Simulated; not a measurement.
# Monolayer 1H-NiS₂ as photoemission might map it

A single sheet of 1H-NiS₂, cut from the crystal (space group P6₃/mmc), with relaxed atoms (a = 3.417 Å in the plane). On the left, the states along lines of the zone; on the right, cuts at fixed wave vector, each scaled to its own maximum. Computed with PBEsol (a plane-wave cutoff of 420 eV and 12 × 12 × 1 k-points). Zero is the Fermi level.

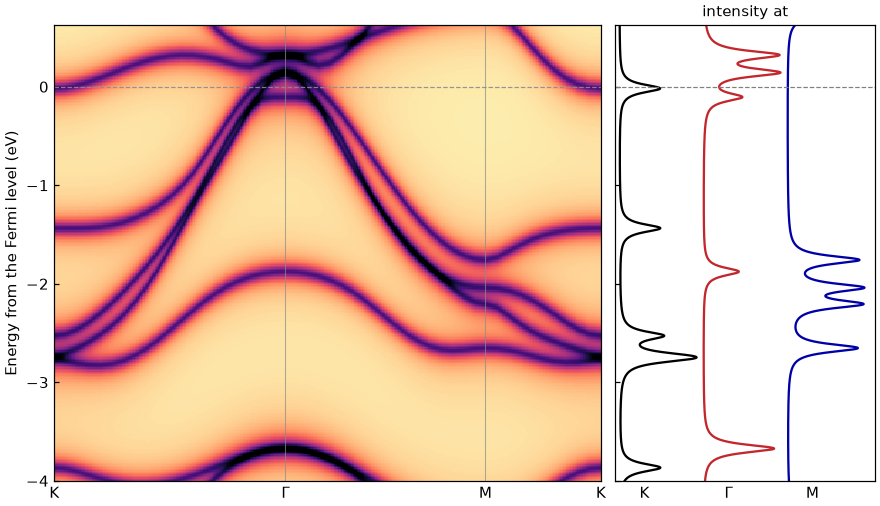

Bands cross the Fermi level on this path, so the sheet is a metal in this calculation. Read downwards, the filled peaks at M begin at −1.76, −2.04, −2.21 and −2.65 eV.

For this picture levels are drawn 100 meV wide (full width at half height), and joined by number between the computed points, so a crossing can look like a narrow gap; dark means much weight. Kohn–Sham levels stand in for the energies that photoemission would measure, and matrix elements, which fade or hide some bands in a real spectrum, are left out. Photoemission itself sees only the part below zero. Whether NiS₂ takes this crystal structure at room conditions isn't tested here. Spin–orbit coupling is left out.

Cost of the run (SCF, states at listed k-points, fields at the nuclei and DOS, PBEsol, spin-polarised, NiS2, 3 atoms, k-mesh 12×12×1, cutoff 420 eV): 6 s of wall time on 8 threads of Arm Neoverse V2, shared host.
